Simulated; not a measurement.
# Ionising polonium step by step, Po²¹⁺ to Po⁴¹⁺

Aim: the successive ionisation energies of polonium, each ion in the ground configuration that NIST lists, set against the tabulated values. Each value is a difference of total energies (Δ-SCF).

Program: a radial shooting solver on a logarithmic mesh, Libxc functionals. Level of theory: scalar-relativistic Kohn-Sham, PBE, spin-unpolarised, spherical densities, point nucleus. These are calculated values, not measurements, unless marked.

**1. The system**

```
element             : polonium (Z = 84)
charges             : 21 to 41
first configuration : [Kr] 4d10 4f14 5s2 5p1
last configuration  : [Kr] 4d7
```

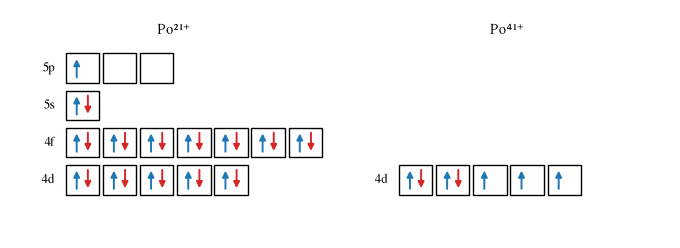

Outer shells as boxes.

In the logs a row gives level, spin channel, occupation and eigenvalue; Etot, Ekin, Encl (electron-nucleus), Eh (Hartree) and Exc are energies, all in hartree; err is the last residual, it the number of iterations.

**2. Po²¹⁺, [Kr] 4d10 4f14 5s2 5p1**

The run's settings:

```text
Z 84
configuration [Kr] 4d10 4f14 5s2 5p1
relativity scalar-relativistic
functional pbe,pbe
spin unpolarised
nucleus point
c 137.035999084
```

Output:

```text
1s      1   2.0000       -3447.34207033
2s      1   2.0000        -637.47109992
2p      1   6.0000        -546.36994803
3s      1   2.0000        -168.45076654
3p      1   6.0000        -142.51252892
3d      1  10.0000        -116.96532704
4s      1   2.0000         -52.78257161
4p      1   6.0000         -44.23751679
4d      1  10.0000         -34.62114692
4f      1  14.0000         -24.05048504
5s      1   2.0000         -22.62398618
5p      1   1.0000         -19.73046077
Etot -22024.16468466913
Ekin 25105.834725784538
Encl -53960.20337217733
Eh 7214.250582593037
Exc -384.04662086936764
err 7.812016354466428e-09
it 14
```

Highest occupied level: 5p at -536.89 eV.

From the orbitals of this run (lengths in bohr):

```tsv
level	occupation	energy (eV)	<r>	outermost maximum (interpolated)	90 % within	nodes
3p	6	-3878.0	0.1709	0.156	0.256	1
3d	10	-3182.8	0.1549	0.127	0.240	0
4s	2	-1436.3	0.3683	0.349	0.527	3
4p	6	-1203.8	0.3925	0.368	0.567	2
4d	10	-942.09	0.4086	0.373	0.605	1
4f	14	-654.45	0.4125	0.330	0.642	0
5s	2	-615.63	0.7425	0.720	1.04	4
5p	1	-536.89	0.8055	0.782	1.13	3
```

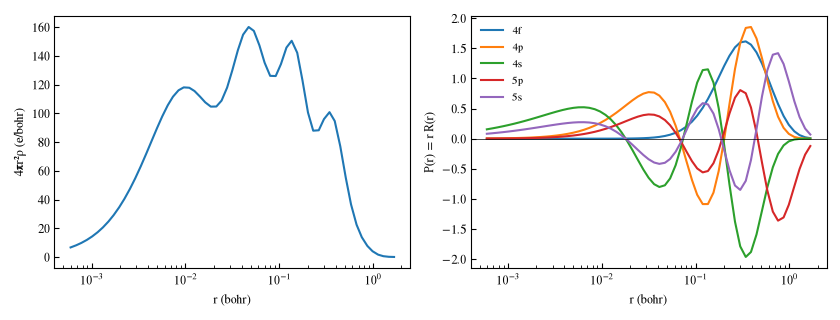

Left: shells in the radial density. Right: radial functions of the outer levels.

**3. Po²²⁺, [Kr] 4d10 4f14 5s2**

The run's settings:

```text
Z 84
configuration [Kr] 4d10 4f14 5s2 5p0 6s0
relativity scalar-relativistic
functional pbe,pbe
spin unpolarised
nucleus point
c 137.035999084
```

Output:

```text
1s      1   2.0000       -3448.76689760
2s      1   2.0000        -638.83732741
2p      1   6.0000        -547.74122327
3s      1   2.0000        -169.76328348
3p      1   6.0000        -143.82482627
3d      1  10.0000        -118.28155973
4s      1   2.0000         -54.04378852
4p      1   6.0000         -45.49184692
4d      1  10.0000         -35.86872642
4f      1  14.0000         -25.29130520
5s      1   2.0000         -23.69740753
5p      1   0.0000         -20.76336312
6s      1   0.0000         -13.56118526
Etot -22003.93191501036
Ekin 25084.924425066223
Encl -53839.90735616321
Eh 7133.831117918927
Exc -382.7801018322961
err 6.096558890859633e-09
it 14
```

Removing an electron from Po²¹⁺ costs 550.56 eV. Highest occupied level: 5s at -644.84 eV.

**4. Po²³⁺, [Kr] 4d10 4f14 5s1**

The run's settings:

```text
Z 84
configuration [Kr] 4d10 4f14 5s1
relativity scalar-relativistic
functional pbe,pbe
spin unpolarised
nucleus point
c 137.035999084
```

Output:

```text
1s      1   2.0000       -3450.29244026
2s      1   2.0000        -640.30133863
2p      1   6.0000        -549.20877982
3s      1   2.0000        -171.17331201
3p      1   6.0000        -145.23431223
3d      1  10.0000        -119.69559371
4s      1   2.0000         -55.39725685
4p      1   6.0000         -46.83677363
4d      1  10.0000         -37.20530921
4f      1  14.0000         -26.62034259
5s      1   1.0000         -24.82684977
Etot -21979.684264904965
Ekin 25058.018123796435
Encl -53705.077632181186
Eh 7048.756503165418
Exc -381.38125968563014
err 5.835996782628313e-09
it 14
```

Removing an electron from Po²²⁺ costs 659.81 eV. 5s is the highest filled level (-675.57 eV).

**5. Po²⁴⁺, [Kr] 4d10 4f14**

The run's settings:

```text
Z 84
configuration [Kr] 4d10 4f14 5s0 5p0
relativity scalar-relativistic
functional pbe,pbe
spin unpolarised
nucleus point
c 137.035999084
```

Output:

```text
1s      1   2.0000       -3451.84270110
2s      1   2.0000        -641.78749189
2p      1   6.0000        -550.69861974
3s      1   2.0000        -172.60323927
3p      1   6.0000        -146.66366604
3d      1  10.0000        -121.12970015
4s      1   2.0000         -56.76722121
4p      1   6.0000         -48.19760226
4d      1  10.0000         -38.55748632
4f      1  14.0000         -27.96545626
5s      1   0.0000         -25.96729398
5p      1   0.0000         -22.94323930
Etot -21954.30173603088
Ekin 25029.8532285895
Encl -53567.878236865945
Eh 6963.728039108489
Exc -380.00476686292825
err 6.033776872550779e-09
it 14
```

Removing an electron from Po²³⁺ costs 690.69 eV. 4f is the highest filled level (-760.98 eV).

**6. Po²⁵⁺, [Kr] 4d10 4f13**

The run's settings:

```text
Z 84
configuration [Kr] 4d10 4f13 5s0 5p0
relativity scalar-relativistic
functional pbe,pbe
spin unpolarised
nucleus point
c 137.035999084
```

Output:

```text
1s      1   2.0000       -3453.93795984
2s      1   2.0000        -643.91958147
2p      1   6.0000        -552.82628851
3s      1   2.0000        -174.77110439
3p      1   6.0000        -148.82850365
3d      1  10.0000        -123.29663199
4s      1   2.0000         -58.71229034
4p      1   6.0000         -50.10175386
4d      1  10.0000         -40.43514161
4f      1  13.0000         -29.85427186
5s      1   0.0000         -27.33268237
5p      1   0.0000         -24.23854494
Etot -21925.40151825784
Ekin 25001.4662436934
Encl -53392.5765514696
Eh 6843.077582346235
Exc -377.36879282787294
err 4.960157367977823e-09
it 14
```

Ionisation energy of Po²⁴⁺: 786.41 eV. Highest occupied level: 4f at -812.38 eV.

**7. Po²⁶⁺, [Kr] 4d10 4f12**

The run's settings:

```text
Z 84
configuration [Kr] 4d10 4f12
relativity scalar-relativistic
functional pbe,pbe
spin unpolarised
nucleus point
c 137.035999084
```

Output:

```text
1s      1   2.0000       -3456.08994883
2s      1   2.0000        -646.11048034
2p      1   6.0000        -555.01253245
3s      1   2.0000        -176.99704076
3p      1   6.0000        -151.05107633
3d      1  10.0000        -125.52213527
4s      1   2.0000         -60.69578131
4p      1   6.0000         -52.04271106
4d      1  10.0000         -42.35018284
4f      1  12.0000         -31.78688934
Etot -21894.59111543912
Ekin 24971.188592217586
Encl -53212.55729094705
Eh 6721.445155167161
Exc -374.66757187681685
err 4.28852823487056e-09
it 14
```

E(Po²⁶⁺) − E(Po²⁵⁺) = 838.39 eV. Highest occupied level: 4f at -864.97 eV.

**8. Po²⁷⁺, [Kr] 4d10 4f11**

The run's settings:

```text
Z 84
configuration [Kr] 4d10 4f11
relativity scalar-relativistic
functional pbe,pbe
spin unpolarised
nucleus point
c 137.035999084
```

Output:

```text
1s      1   2.0000       -3458.29816985
2s      1   2.0000        -648.35966654
2p      1   6.0000        -557.25683306
3s      1   2.0000        -179.28021044
3p      1   6.0000        -153.33053377
3d      1  10.0000        -127.80543831
4s      1   2.0000         -62.71658254
4p      1   6.0000         -54.01948296
4d      1  10.0000         -44.30178737
4f      1  11.0000         -33.76259747
Etot -21861.82711330767
Ekin 24938.975684168166
Encl -53027.86221272934
Eh 6598.963545723488
Exc -371.9041304699839
err 3.92731075195269e-09
it 14
```

E(Po²⁷⁺) − E(Po²⁶⁺) = 891.55 eV. Highest occupied level: 4f at -918.73 eV.

**9. Po²⁸⁺, [Kr] 4d10 4f10**

The run's settings:

```text
Z 84
configuration [Kr] 4d10 4f10 5s0 5p0
relativity scalar-relativistic
functional pbe,pbe
spin unpolarised
nucleus point
c 137.035999084
```

Output:

```text
1s      1   2.0000       -3460.56217322
2s      1   2.0000        -650.66666707
2p      1   6.0000        -559.55872070
3s      1   2.0000        -181.61982138
3p      1   6.0000        -155.66607222
3d      1  10.0000        -130.14581731
4s      1   2.0000         -64.77367035
4p      1   6.0000         -56.03116509
4d      1  10.0000         -46.28920800
4f      1  10.0000         -35.78073853
5s      1   0.0000         -31.56815696
5p      1   0.0000         -28.26799151
Etot -21827.06678087841
Ekin 24904.783604105665
Encl -52838.52897325401
Eh 6475.760043887238
Exc -369.0814556173027
err 3.716316402930677e-09
it 14
```

Removing an electron from Po²⁷⁺ costs 945.88 eV. The top filled level is 4f, -973.64 eV.

**10. Po²⁹⁺, [Kr] 4d10 4f9**

The run's settings:

```text
Z 84
configuration [Kr] 4d10 4f9 5s0 5p0
relativity scalar-relativistic
functional pbe,pbe
spin unpolarised
nucleus point
c 137.035999084
```

Output:

```text
1s      1   2.0000       -3462.88155168
2s      1   2.0000        -653.03105183
2p      1   6.0000        -561.91776853
3s      1   2.0000        -184.01512093
3p      1   6.0000        -158.05692810
3d      1  10.0000        -132.54259015
4s      1   2.0000         -66.86609968
4p      1   6.0000         -58.07692964
4d      1  10.0000         -48.31176359
4f      1   9.0000         -37.84070108
5s      1   0.0000         -33.02539704
5p      1   0.0000         -29.65802604
Etot -21790.268020660766
Ekin 24868.569063165647
Encl -52644.591648022804
Eh 6351.957074332701
Exc -366.20251013631
err 3.519510666017794e-09
it 14
```

Ionisation energy of Po²⁸⁺: 1001.3 eV. Highest occupied level: 4f at -1029.7 eV.

**11. Po³⁰⁺, [Kr] 4d10 4f8**

The run's settings:

```text
Z 84
configuration [Kr] 4d10 4f8 5s0 5p0
relativity scalar-relativistic
functional pbe,pbe
spin unpolarised
nucleus point
c 137.035999084
```

Output:

```text
1s      1   2.0000       -3465.25593509
2s      1   2.0000        -655.45242838
2p      1   6.0000        -564.33358727
3s      1   2.0000        -186.46539006
3p      1   6.0000        -160.50237222
3d      1  10.0000        -134.99511070
4s      1   2.0000         -68.99299573
4p      1   6.0000         -60.15601673
4d      1  10.0000         -50.36883086
4f      1   8.0000         -39.94191335
5s      1   0.0000         -34.50489588
5p      1   0.0000         -31.07107746
Etot -21751.389325747285
Ekin 24830.289357014655
Encl -52446.08118339065
Eh 6227.672748462535
Exc -363.270247833829
err 3.2688739248328406e-09
it 14
```

Removing an electron from Po²⁹⁺ costs 1057.9 eV. 4f is the highest filled level (-1086.9 eV).

**12. Po³¹⁺, [Kr] 4d10 4f7**

The run's settings:

```text
Z 84
configuration [Kr] 4d10 4f7
relativity scalar-relativistic
functional pbe,pbe
spin unpolarised
nucleus point
c 137.035999084
```

Output:

```text
1s      1   2.0000       -3467.68498582
2s      1   2.0000        -657.93043721
2p      1   6.0000        -566.80582053
3s      1   2.0000        -188.96993809
3p      1   6.0000        -163.00170452
3d      1  10.0000        -137.50276383
4s      1   2.0000         -71.15354650
4p      1   6.0000         -62.26772677
4d      1  10.0000         -52.45983710
4f      1   7.0000         -42.08383740
Etot -21710.38974314131
Ekin 24789.90232897629
Encl -52243.02578901888
Eh 6103.021345597299
Exc -360.28762869602156
err 1.6084833867959923e-08
it 13
```

Ionisation energy of Po³⁰⁺: 1115.7 eV. 4f is the highest filled level (-1145.2 eV).

**13. Po³²⁺, [Kr] 4d10 4f6**

The run's settings:

```text
Z 84
configuration [Kr] 4d10 4f6 5s0 5p0
relativity scalar-relativistic
functional pbe,pbe
spin unpolarised
nucleus point
c 137.035999084
```

Output:

```text
1s      1   2.0000       -3470.16839470
2s      1   2.0000        -660.46474778
2p      1   6.0000        -569.33414075
3s      1   2.0000        -191.52809785
3p      1   6.0000        -165.55424934
3d      1  10.0000        -140.06496080
4s      1   2.0000         -73.34699590
4p      1   6.0000         -64.41141344
4d      1  10.0000         -54.58425364
4f      1   6.0000         -44.26596350
5s      1   0.0000         -37.52972678
5p      1   0.0000         -33.96532643
Etot -21667.22884279537
Ekin 24747.3663398474
Encl -52035.45128117774
Eh 5978.113732766189
Exc -357.25763423122095
err 1.3387581740820468e-08
it 13
```

E(Po³²⁺) − E(Po³¹⁺) = 1174.5 eV. Highest occupied level: 4f at -1204.5 eV.

**14. Po³³⁺, [Kr] 4d10 4f5**

The run's settings:

```text
Z 84
configuration [Kr] 4d10 4f5
relativity scalar-relativistic
functional pbe,pbe
spin unpolarised
nucleus point
c 137.035999084
```

Output:

```text
1s      1   2.0000       -3472.70587750
2s      1   2.0000        -663.05505473
2p      1   6.0000        -571.91824558
3s      1   2.0000        -194.13922137
3p      1   6.0000        -168.15935103
3d      1  10.0000        -142.68113515
4s      1   2.0000         -75.57263773
4p      1   6.0000         -66.58647761
4d      1  10.0000         -56.74159011
4f      1   5.0000         -46.48780523
Etot -21621.866691886942
Ekin 24702.640239401604
Encl -51823.381379555736
Eh 5853.057731411003
Exc -354.1832831438141
err 2.6889509777256476e-09
it 14
```

E(Po³³⁺) − E(Po³²⁺) = 1234.4 eV. Highest occupied level: 4f at -1265.0 eV.

**15. Po³⁴⁺, [Kr] 4d10 4f4**

The run's settings:

```text
Z 84
configuration [Kr] 4d10 4f4 5s0 5p0
relativity scalar-relativistic
functional pbe,pbe
spin unpolarised
nucleus point
c 137.035999084
```

Output:

```text
1s      1   2.0000       -3475.29717180
2s      1   2.0000        -665.70107478
2p      1   6.0000        -574.55785468
3s      1   2.0000        -196.80267569
3p      1   6.0000        -170.81636989
3d      1  10.0000        -145.35073886
4s      1   2.0000         -77.82980995
4p      1   6.0000         -68.79236172
4d      1  10.0000         -58.93138913
4f      1   4.0000         -48.74889459
5s      1   0.0000         -40.64090520
5p      1   0.0000         -36.94905760
Etot -21574.263834057358
Ekin 24655.68334485727
Encl -51606.83796954425
Eh 5727.958438207492
Exc -351.06764757787215
err 2.2294071986899593e-09
it 14
```

Removing an electron from Po³³⁺ costs 1295.3 eV. 4f is the highest filled level (-1326.5 eV).

**16. Po³⁵⁺, [Kr] 4d10 4f3**

The run's settings:

```text
Z 84
configuration [Kr] 4d10 4f3
relativity scalar-relativistic
functional pbe,pbe
spin unpolarised
nucleus point
c 137.035999084
```

Output:

```text
1s      1   2.0000       -3477.94203428
2s      1   2.0000        -668.40254381
2p      1   6.0000        -577.25270687
3s      1   2.0000        -199.51783895
3p      1   6.0000        -173.52467823
3d      1  10.0000        -148.07323870
4s      1   2.0000         -80.11788940
4p      1   6.0000         -71.02854453
4d      1  10.0000         -61.15322140
4f      1   3.0000         -51.04877733
Etot -21524.381273360676
Ekin 24606.455424159634
Encl -51385.84133383714
Eh 5602.918506522179
Exc -347.91387020535024
err 1.8081826387502112e-09
it 14
```

E(Po³⁵⁺) − E(Po³⁴⁺) = 1357.4 eV. The top filled level is 4f, -1389.1 eV.

**17. Po³⁶⁺, [Kr] 4d10 4f2**

The run's settings:

```text
Z 84
configuration [Kr] 4d10 4f2
relativity scalar-relativistic
functional pbe,pbe
spin unpolarised
nucleus point
c 137.035999084
```

Output:

```text
1s      1   2.0000       -3480.64023828
2s      1   2.0000        -671.15921423
2p      1   6.0000        -580.00255752
3s      1   2.0000        -202.28409662
3p      1   6.0000        -176.28365663
3d      1  10.0000        -150.84811286
4s      1   2.0000         -82.43628692
4p      1   6.0000         -73.29453648
4d      1  10.0000         -63.40668119
4f      1   2.0000         -53.38700847
Etot -21472.18046281189
Ekin 24554.916681670547
Encl -51160.41035589743
Eh 5478.038393879586
Exc -344.72518246459185
err 1.42350447808902e-09
it 14
```

Removing an electron from Po³⁵⁺ costs 1420.5 eV. 4f is the highest filled level (-1452.7 eV).

**18. Po³⁷⁺, [Kr] 4d10 4f1**

The run's settings:

```text
Z 84
configuration [Kr] 4d10 4f1
relativity scalar-relativistic
functional pbe,pbe
spin unpolarised
nucleus point
c 137.035999084
```

Output:

```text
1s      1   2.0000       -3483.39157155
2s      1   2.0000        -673.97085269
2p      1   6.0000        -582.80717624
3s      1   2.0000        -205.10083777
3p      1   6.0000        -179.09269024
3d      1  10.0000        -153.67484755
4s      1   2.0000         -84.78444261
4p      1   6.0000         -75.58987507
4d      1  10.0000         -65.69138193
4f      1   1.0000         -55.76314763
Etot -21417.62329751674
Ekin 24501.02774947038
Encl -50930.5627029891
Eh 5353.416580328285
Exc -341.5049243263104
err 1.2760242343891712e-09
it 14
```

Removing an electron from Po³⁶⁺ costs 1484.6 eV. Highest occupied level: 4f at -1517.4 eV.

**19. Po³⁸⁺, [Kr] 4d10**

The run's settings:

```text
Z 84
configuration [Kr] 4d10
relativity scalar-relativistic
functional pbe,pbe
spin unpolarised
nucleus point
c 137.035999084
```

Output:

```text
1s      1   2.0000       -3486.19583435
2s      1   2.0000        -676.83723780
2p      1   6.0000        -585.66634472
3s      1   2.0000        -207.96745124
3p      1   6.0000        -181.95116493
3d      1  10.0000        -156.55293371
4s      1   2.0000         -87.16182119
4p      1   6.0000         -77.91412056
4d      1  10.0000         -68.00695191
Etot -21360.672112485572
Ekin 24444.749682914575
Encl -50696.31499114082
Eh 5229.14976173729
Exc -338.25656599661636
err 1.0347438681176955e-09
it 14
```

E(Po³⁸⁺) − E(Po³⁷⁺) = 1549.7 eV. Highest occupied level: 4d at -1850.6 eV.

**20. Po³⁹⁺, [Kr] 4d9**

The run's settings:

```text
Z 84
configuration [Kr] 4d9 5s0 5p0
relativity scalar-relativistic
functional pbe,pbe
spin unpolarised
nucleus point
c 137.035999084
```

Output:

```text
1s      1   2.0000       -3489.27648336
2s      1   2.0000        -679.88942389
2p      1   6.0000        -588.72817688
3s      1   2.0000        -210.74893980
3p      1   6.0000        -184.72713405
3d      1  10.0000        -159.37379554
4s      1   2.0000         -89.48971592
4p      1   6.0000         -80.19728150
4d      1   9.0000         -70.28673226
5s      1   0.0000         -48.76509629
5p      1   0.0000         -44.77066605
Etot -21291.573503522475
Ekin 24375.425870776733
Encl -50439.19177818125
Eh 5107.014333012476
Exc -334.82192913043014
err 8.546880984188835e-10
it 14
```

E(Po³⁹⁺) − E(Po³⁸⁺) = 1880.3 eV. The top filled level is 4d, -1912.6 eV.

**21. Po⁴⁰⁺, [Kr] 4d8**

The run's settings:

```text
Z 84
configuration [Kr] 4d8 5s0 5p0
relativity scalar-relativistic
functional pbe,pbe
spin unpolarised
nucleus point
c 137.035999084
```

Output:

```text
1s      1   2.0000       -3492.40174576
2s      1   2.0000        -682.98421551
2p      1   6.0000        -591.83307523
3s      1   2.0000        -213.56347495
3p      1   6.0000        -187.53601267
3d      1  10.0000        -162.22915973
4s      1   2.0000         -91.83731891
4p      1   6.0000         -82.50026242
4d      1   8.0000         -72.58823402
5s      1   0.0000         -50.43091443
5p      1   0.0000         -46.38015647
Etot -21220.18484887915
Ekin 24303.78369108421
Encl -50178.35953126513
Eh 4985.771626302329
Exc -331.38063500055915
err 7.898300684143305e-10
it 14
```

Removing an electron from Po³⁹⁺ costs 1942.6 eV. The top filled level is 4d, -1975.2 eV.

**22. Po⁴¹⁺, [Kr] 4d7**

The run's settings:

```text
Z 84
configuration [Kr] 4d7 5s0 5p0
relativity scalar-relativistic
functional pbe,pbe
spin unpolarised
nucleus point
c 137.035999084
```

Output:

```text
1s      1   2.0000       -3495.57155749
2s      1   2.0000        -686.12149100
2p      1   6.0000        -594.98092912
3s      1   2.0000        -216.41086955
3p      1   6.0000        -190.37761673
3d      1  10.0000        -165.11885981
4s      1   2.0000         -94.20431007
4p      1   6.0000         -84.82277151
4d      1   7.0000         -74.91119544
5s      1   0.0000         -52.11342094
5p      1   0.0000         -48.00727739
Etot -21146.4844951419
Ekin 24229.800556418933
Encl -49913.82374019526
Eh 4865.474354364103
Exc -327.9356657296814
err 6.930323199345264e-10
it 14
```

Removing an electron from Po⁴⁰⁺ costs 2005.5 eV. Highest occupied level: 4d at -2038.4 eV.

**23. What came out**

```tsv
species	configuration	Δ-SCF (eV)	−ε(HOMO) (eV)	NIST (eV)	error (%)
Po²¹⁺	[Kr] 4d10 4f14 5s2 5p1	550.56	536.89	590 (theory)	-6.7
Po²²⁺	[Kr] 4d10 4f14 5s2	659.81	644.84	670 (theory)	-1.5
Po²³⁺	[Kr] 4d10 4f14 5s1	690.69	675.57	700 (theory)	-1.3
Po²⁴⁺	[Kr] 4d10 4f14	786.41	760.98	740 (theory)	+6.3
Po²⁵⁺	[Kr] 4d10 4f13	838.39	812.38	800 (theory)	+4.8
Po²⁶⁺	[Kr] 4d10 4f12	891.55	864.97	870 (theory)	+2.5
Po²⁷⁺	[Kr] 4d10 4f11	945.88	918.73	930 (theory)	+1.7
Po²⁸⁺	[Kr] 4d10 4f10	1001.3	973.64	990 (theory)	+1.1
Po²⁹⁺	[Kr] 4d10 4f9	1057.9	1029.7	1060 (theory)	-0.2
Po³⁰⁺	[Kr] 4d10 4f8	1115.7	1086.9	1120 (theory)	-0.4
Po³¹⁺	[Kr] 4d10 4f7	1174.5	1145.2	1180 (theory)	-0.5
Po³²⁺	[Kr] 4d10 4f6	1234.4	1204.5	1250 (theory)	-1.3
Po³³⁺	[Kr] 4d10 4f5	1295.3	1265.0	1320 (theory)	-1.9
Po³⁴⁺	[Kr] 4d10 4f4	1357.4	1326.5	1380 (theory)	-1.6
Po³⁵⁺	[Kr] 4d10 4f3	1420.5	1389.1	1440 (theory)	-1.4
Po³⁶⁺	[Kr] 4d10 4f2	1484.6	1452.7	1510 (theory)	-1.7
Po³⁷⁺	[Kr] 4d10 4f1	1549.7	1517.4	1570 (theory)	-1.3
Po³⁸⁺	[Kr] 4d10	1880.3	1850.6	1865 (theory)	+0.8
Po³⁹⁺	[Kr] 4d9	1942.6	1912.6	1923 (theory)	+1.0
Po⁴⁰⁺	[Kr] 4d8	2005.5	1975.2	1986 (theory)	+1.0
```

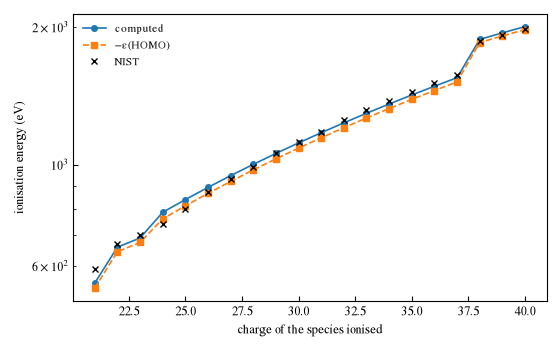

Ionisation energy against charge, on a logarithmic scale.

What this shows: Reference values: NIST Atomic Spectra Database (exp. measured, semi-emp. semi-empirical, theory a theoretical value adopted there). Per unit of the charge left behind, the cost jumps most at Po³⁸⁺ ([Kr] 4d10): from 1549.7 to 1880.3 eV. There the highest level belongs to another shell. Minus the highest eigenvalue gives 97 to 98 % of the Δ-SCF value along the ladder. Spin polarisation and multiplet splitting are left out, so open shells lie too high by an amount that depends on their filling. Spin-orbit splitting is averaged out at the scalar-relativistic level.

Timing: 21 timed runs behind this needed 0.1 to 0.14 s of wall time each (median 0.12 s), on one thread (processor not recorded).
